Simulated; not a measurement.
## Geometry relaxation, with input and output: C5H6MoN2O2 (part 1 of 2)

System: C5H6MoN2O2 (MoCp(NO)2H).
Method: RKS PBE0-D4/def2-SVP.

The geometry: GFN2-xTB start. Figures and captions count atoms from 1; the log counts them from 0 in places.

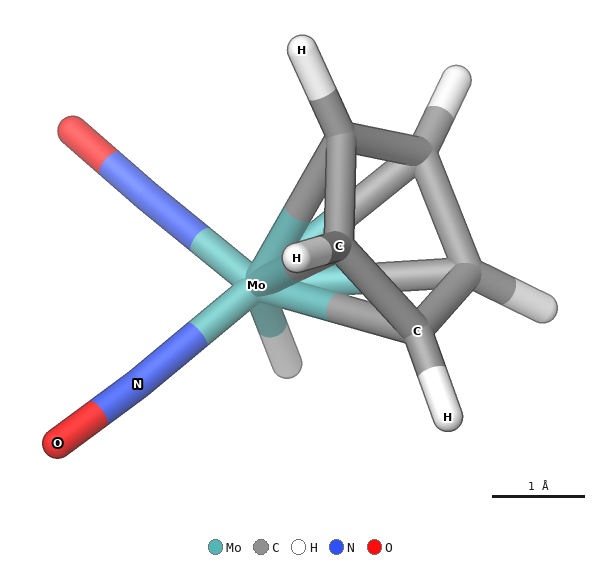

Fig. 1: The structure as given in the input (stick view, seen at a tilt). Sticks mark near contacts. Bond lengths as drawn: C–C 1.41 to 1.42 Å, C–H 1.08 to 1.09 Å, C–Mo 2.32 to 2.36 Å, H–Mo 1.59 Å, Mo–N 1.76 Å and N–O 1.18 Å.

**The input**
```yaml
crystal:
  periodic: [false, false, false]
  atoms:
    - {symbol: Mo, position_ang: [-0.056150, -0.100500, -0.908940]}
    - {symbol: C, position_ang: [-1.279440, 0.062890, 1.074800]}
    - {symbol: C, position_ang: [-0.248780, 1.039790, 1.101310]}
    - {symbol: C, position_ang: [0.991220, 0.370330, 1.105860]}
    - {symbol: C, position_ang: [0.739290, -1.027610, 1.084520]}
    - {symbol: C, position_ang: [-0.661570, -1.208530, 1.083770]}
    - {symbol: H, position_ang: [-2.333780, 0.253300, 1.256940]}
    - {symbol: H, position_ang: [-0.395410, 2.101860, 1.261660]}
    - {symbol: H, position_ang: [1.958620, 0.829940, 1.271230]}
    - {symbol: H, position_ang: [1.476550, -1.803700, 1.272680]}
    - {symbol: H, position_ang: [-1.173460, -2.155410, 1.213690]}
    - {symbol: N, position_ang: [1.355420, -0.120660, -1.961340]}
    - {symbol: O, position_ang: [2.340590, -0.047440, -2.599670]}
    - {symbol: N, position_ang: [-0.769760, 1.111700, -1.968040]}
    - {symbol: O, position_ang: [-1.191010, 2.002750, -2.609890]}
    - {symbol: H, position_ang: [-0.752320, -1.308720, -1.678590]}
basis:
  gaussian: {orbitals: def2-SVP}
hamiltonian: {xc: pbe0, dispersion: d4}
scf: {lower_state_search: "off"}
output: {orbitals: {seedname: orbitals}}
relax: {f_tol: 0.02, max_steps: 100}
```

Hardware: 4 threads of Arm Neoverse V2, 23 GiB of memory available, shared host.

Command:
```bash
dft run in.yaml --threads 4 --pin off --events-out ev --progress --plain --max-ram 4787MiB
```

**The program's output**
```
Functional definition: PBE0
  name "PBE0"
  cite "Adamo & Barone, J. Chem. Phys. 110, 6158 (1999) doi:10.1063/1.478522"
  cite "Perdew, Burke & Ernzerhof, Phys. Rev. Lett. 77, 3865 (1996) doi:10.1103/PhysRevLett.77.3865"
  parent pbe
  parameter a = 0.25
  parameter kappa = 0.804
  parameter beta = 0.06672455060314922
  exchange = (1 - a)*pbe_x(kappa = kappa, mu = beta*pi^2/3) + a*exact_x
  correlation = pbe_c(beta = beta)
these checks for a lower state are left out or cut short: stability, starts, cluster_reference, orbital_swaps, neighbouring_geometries, increment
2128 factors; integrals over basis functions are off by at most 3.9e-4 eV
mean field evaluation 1: about -14179.6980 eV, gradient 5.6e1 eV
mean field evaluation 2: about -14154.0632 eV, gradient 1.2e2 eV
mean field evaluation 4: about -14187.0878 eV, gradient 1.7e1 eV
mean field evaluation 8: about -14187.6813 eV, gradient 5.3e-1 eV
mean field evaluation 16: about -14187.8224 eV, gradient 2.0e-3 eV
mean field -14187.82243200 eV, -521.3928575246 hartree, gradient 2.6e-6 eV, S^2 0.000000; 0 other end points of the search recorded, 0 dependent functions left out
the calculation of the forces begins
reference -14187.82248550 eV, -521.3928594907 hartree; 40, 40 occupied and 147, 147 virtual orbitals, 2128 factors
relax step   1: F+E_penalty+E_count = -14188.28994413 eV  Δ(F+E_penalty+E_count) = +0.000e0 eV  max|allowed force component| = 2.726e0 eV/Å  Δτ_max = 0.0000 Å  (22 SCF iters, accepted)
these checks for a lower state are left out or cut short: stability, starts, cluster_reference, orbital_swaps, neighbouring_geometries, increment
2128 factors; integrals over basis functions are off by at most 4.0e-4 eV
mean field evaluation 32: about -14188.2335 eV, gradient 1.3e-6 eV
mean field -14188.23351073 eV, -521.4079643894 hartree, gradient 2.3e-6 eV, S^2 0.000000; 0 other end points of the search recorded, 0 dependent functions left out
the calculation of the forces begins
reference -14188.23356412 eV, -521.4079663512 hartree; 40, 40 occupied and 147, 147 virtual orbitals, 2128 factors
relax step   2: F+E_penalty+E_count = -14188.69001784 eV  Δ(F+E_penalty+E_count) = -4.001e-1 eV  max|allowed force component| = 8.255e-1 eV/Å  Δτ_max = 0.1941 Å  (34 SCF iters, accepted)
these checks for a lower state are left out or cut short: stability, starts, cluster_reference, orbital_swaps, neighbouring_geometries, increment
2128 factors; integrals over basis functions are off by at most 4.0e-4 eV
mean field -14188.29881040 eV, -521.4103641078 hartree, gradient 2.3e-6 eV, S^2 0.000000; 0 other end points of the search recorded, 0 dependent functions left out
the calculation of the forces begins
reference -14188.29886365 eV, -521.4103660648 hartree; 40, 40 occupied and 147, 147 virtual orbitals, 2128 factors
relax step   3: F+E_penalty+E_count = -14188.75696552 eV  Δ(F+E_penalty+E_count) = -6.695e-2 eV  max|allowed force component| = 4.056e-1 eV/Å  Δτ_max = 0.0402 Å  (27 SCF iters, accepted)
these checks for a lower state are left out or cut short: stability, starts, cluster_reference, orbital_swaps, neighbouring_geometries, increment
2128 factors; integrals over basis functions are off by at most 4.0e-4 eV
mean field -14188.30812396 eV, -521.4107063747 hartree, gradient 2.5e-6 eV, S^2 0.000000; 0 other end points of the search recorded, 0 dependent functions left out
the calculation of the forces begins
reference -14188.30817734 eV, -521.4107083365 hartree; 40, 40 occupied and 147, 147 virtual orbitals, 2128 factors
relax step   4: F+E_penalty+E_count = -14188.76598003 eV  Δ(F+E_penalty+E_count) = -9.015e-3 eV  max|allowed force component| = 1.449e-1 eV/Å  Δτ_max = 0.0461 Å  (26 SCF iters, accepted)
these checks for a lower state are left out or cut short: stability, starts, cluster_reference, orbital_swaps, neighbouring_geometries, increment
2128 factors; integrals over basis functions are off by at most 4.0e-4 eV
mean field -14188.31058457 eV, -521.4107968006 hartree, gradient 2.2e-6 eV, S^2 0.000000; 0 other end points of the search recorded, 0 dependent functions left out
the calculation of the forces begins
reference -14188.31063796 eV, -521.4107987626 hartree; 40, 40 occupied and 147, 147 virtual orbitals, 2128 factors
relax step   5: F+E_penalty+E_count = -14188.76850288 eV  Δ(F+E_penalty+E_count) = -2.523e-3 eV  max|allowed force component| = 7.627e-2 eV/Å  Δτ_max = 0.0270 Å  (27 SCF iters, accepted)
these checks for a lower state are left out or cut short: stability, starts, cluster_reference, orbital_swaps, neighbouring_geometries, increment
2128 factors; integrals over basis functions are off by at most 4.0e-4 eV
mean field -14188.31309851 eV, -521.4108891862 hartree, gradient 2.4e-6 eV, S^2 0.000000; 0 other end points of the search recorded, 0 dependent functions left out
the calculation of the forces begins
reference -14188.31315197 eV, -521.4108911508 hartree; 40, 40 occupied and 147, 147 virtual orbitals, 2128 factors
relax step   6: F+E_penalty+E_count = -14188.77068380 eV  Δ(F+E_penalty+E_count) = -2.181e-3 eV  max|allowed force component| = 3.098e-2 eV/Å  Δτ_max = 0.0440 Å  (26 SCF iters, accepted)
these checks for a lower state are left out or cut short: stability, starts, cluster_reference, orbital_swaps, neighbouring_geometries, increment
2128 factors; integrals over basis functions are off by at most 4.0e-4 eV
mean field evaluation 64: about -14188.3131 eV, gradient 3.1e-1 eV
mean field -14188.31344270 eV, -521.4109018349 hartree, gradient 2.2e-6 eV, S^2 0.000000; 0 other end points of the search recorded, 0 dependent functions left out
the calculation of the forces begins
reference -14188.31349619 eV, -521.4109038006 hartree; 40, 40 occupied and 147, 147 virtual orbitals, 2128 factors
relax step   7: F+E_penalty+E_count = -14188.77090222 eV  Δ(F+E_penalty+E_count) = -2.184e-4 eV  max|allowed force component| = 3.119e-2 eV/Å  Δτ_max = 0.0119 Å  (29 SCF iters, accepted)
these checks for a lower state are left out or cut short: stability, starts, cluster_reference, orbital_swaps, neighbouring_geometries, increment
2128 factors; integrals over basis functions are off by at most 4.0e-4 eV
mean field -14188.31361163 eV, -521.4109080430 hartree, gradient 2.2e-6 eV, S^2 0.000000; 0 other end points of the search recorded, 0 dependent functions left out
the calculation of the forces begins
reference -14188.31366513 eV, -521.4109100090 hartree; 40, 40 occupied and 147, 147 virtual orbitals, 2128 factors
relax step   8: F+E_penalty+E_count = -14188.77099524 eV  Δ(F+E_penalty+E_count) = -9.302e-5 eV  max|allowed force component| = 1.325e-2 eV/Å  Δτ_max = 0.0096 Å  (29 SCF iters, accepted)
```

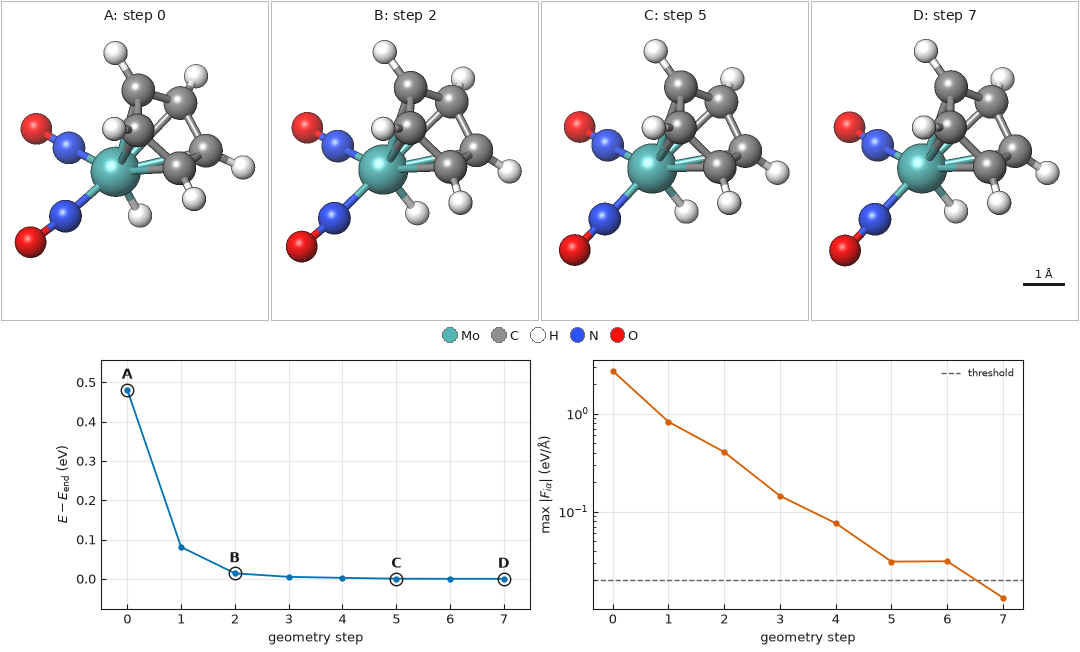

Fig. 2: Frames of the relaxation (ball-and-stick view, seen at a tilt) above the curves, on which the letters mark them (the first geometry is step 0 here and step 1 in the log).

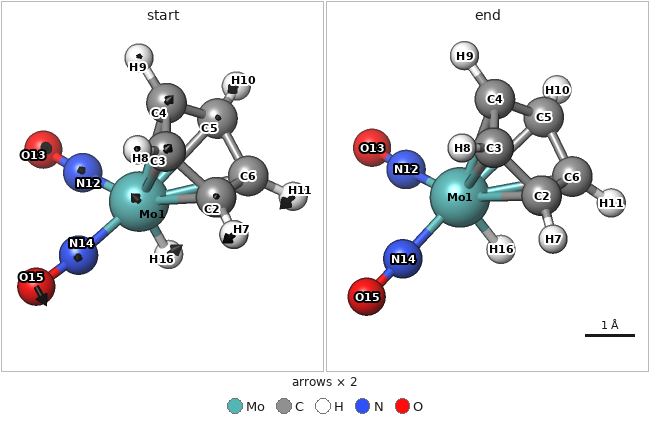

Fig. 3: Before (left) and after (right) the relaxation, at one scale (ball-and-stick view, seen at a tilt). The black arrows give the displacements, magnified 2 times. Over 7 geometry steps the energy falls by 0.481 eV. The largest force component goes from 2.7 to 0.013 eV/Å. The largest move after the best rigid fit is that of O15, 0.24 Å. Largest moves by element: O 0.24 Å, H 0.23 Å, Mo 0.14 Å, C 0.12 Å, N 0.09 Å. Distances before and after: Mo1–H16 1.593 → 1.686 Å, Mo1–N12 1.761 → 1.811 Å, Mo1–C2 2.336 → 2.376 Å, Mo1–C3 2.319 → 2.354 Å. Among the angles that change: Mo1–C5–H10 131.4° → 121.3°, Mo1–C4–H9 128.5° → 120.7°, Mo1–C6–H11 129.2° → 121.6°. (Atoms are counted from 1 in the order of the input.)

```
Total energy: -14188.77104874 eV, -521.4277185468 hartree
Atom 0 at     0.014713     0.018136    -0.875232 Å, force    -0.007378    -0.013192    -0.013254 eV/Å
Atom 1 at    -1.273535     0.084849     1.120042 Å, force    -0.004479    -0.003138     0.004826 eV/Å
Atom 2 at    -0.237755     1.057961     1.221887 Å, force     0.003701     0.000818     0.004189 eV/Å
Atom 3 at     1.007563     0.373918     1.229422 Å, force    -0.002077     0.001557     0.004186 eV/Å
Atom 4 at     0.742529    -1.022927     1.132901 Å, force     0.002807    -0.004582     0.004943 eV/Å
Atom 5 at    -0.664754    -1.196875     1.064646 Å, force    -0.001715     0.003297    -0.003564 eV/Å
Atom 6 at    -2.343829     0.286321     1.096609 Å, force     0.003829    -0.000058    -0.000250 eV/Å
Atom 7 at    -0.377290     2.135870     1.295528 Å, force     0.001020     0.000278    -0.001191 eV/Å
Atom 8 at     1.991409     0.834685     1.310091 Å, force    -0.000244     0.000292    -0.001058 eV/Å
Atom 9 at     1.487027    -1.818087     1.121061 Å, force    -0.002631     0.002436    -0.000582 eV/Å
Atom 10 at    -1.187142    -2.148486     0.987937 Å, force     0.000807     0.001546    -0.001077 eV/Å
Atom 11 at     1.445101    -0.132547    -1.976336 Å, force    -0.004631     0.005313     0.006108 eV/Å
Atom 12 at     2.411345    -0.212255    -2.615269 Å, force     0.007126    -0.000990    -0.006674 eV/Å
Atom 13 at    -0.849803     1.155728    -1.988629 Å, force     0.008578    -0.003380     0.005975 eV/Å
Atom 14 at    -1.414739     1.936867    -2.635811 Å, force    -0.007542     0.006443    -0.007665 eV/Å
Atom 15 at    -0.750832    -1.353171    -1.488857 Å, force     0.002829     0.003360     0.005090 eV/Å
Dipole moment:    -0.001160     0.005066     0.754740 e Å
Checks for a lower state left out: stability, starts, cluster_reference, orbital_swaps, neighbouring_geometries, increment
```

Time and hardware: the PBE0-D4/def2-SVP relaxation behind this (16 atoms in its input) needed 42 s (wall time) on 4 threads of Arm Neoverse V2. The machine was shared, so the time is rough. The program was a development build.
